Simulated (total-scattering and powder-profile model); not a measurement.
# From a cluster to a crystal: scattering by Cs₂SbF₅

Cs₂SbF₅, orthorhombic, space group Pnma (No. 62); a = 8.505 Å, b = 6.702 Å and c = 13.057 Å (computed by DFT). The scattering of X-rays by spheres cut from this crystal, 1, 2 and 3 nm across, was summed over all pairs of atoms (Debye's formula). The particles keep the crystal's positions; real surfaces would relax.

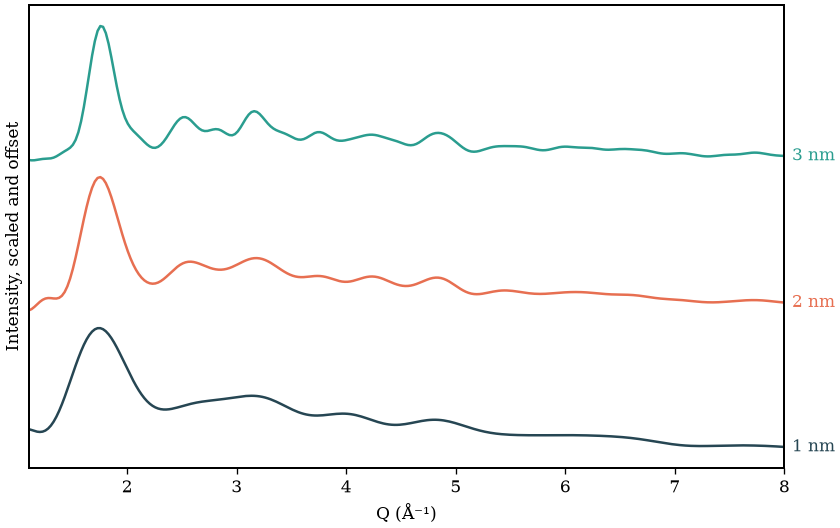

The strongest peak of the largest particle stands at 1.75 Å⁻¹. Its width at half height, counted from the valleys beside it, shrinks from 0.53 Å⁻¹ at 1 nm to 0.28 Å⁻¹ at 3 nm. A sphere of diameter D gives peaks about 7/D wide, 0.23 Å⁻¹ for 3 nm. The smallest particle has only 27 atoms, the largest 613. With so few, the lines of the crystal become broad humps. Cut out around one atom, the smallest sphere doesn't have the crystal's composition either: it holds 9 Cs, 5 Sb and 13 F atoms. The run says nothing on whether this crystal structure is the stable one.
